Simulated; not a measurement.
# The crystal structure of ZnO

ZnO, hexagonal, space group P6₃mc (No. 186), a = 3.280 Å and c = 5.293 Å. Cell and atoms were relaxed with PBE.

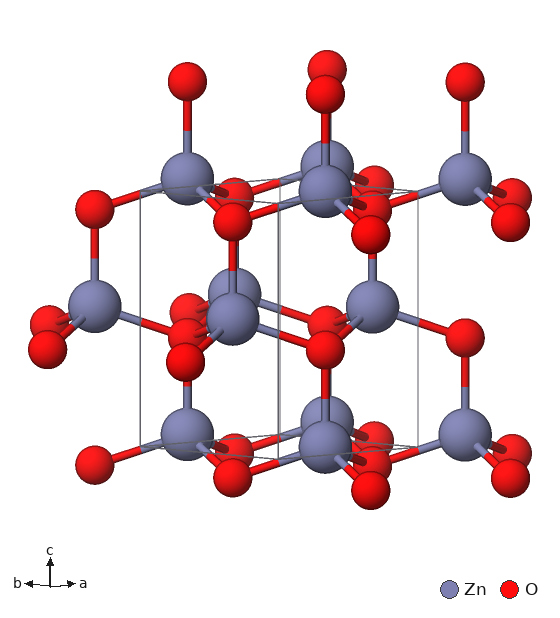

Thin lines mark the conventional cell. Atoms beyond the cell are drawn where they complete the neighbours of those inside.

## Exercises

1. By how many O atoms is Zn surrounded, and in which shape?
2. And seen from O: to which atoms is it bound?
3. Which formula do these two numbers give?

## Answers

1. Four O, at the corners of a tetrahedron, 2.00–2.01 Å away.
2. To four Zn.
3. Each Zn has 4 bonds to O and each O has 4 to Zn, so there is 4/4 = 1 O for each Zn: ZnO.

The run (cell relaxation, PBE, ZnO, 4 atoms, k-mesh 10×10×6, cutoff 420 eV) took 2.9 s on 1 × NVIDIA GB200 (shared by up to 2 runs) with 32 threads of Arm Neoverse V2, shared host.
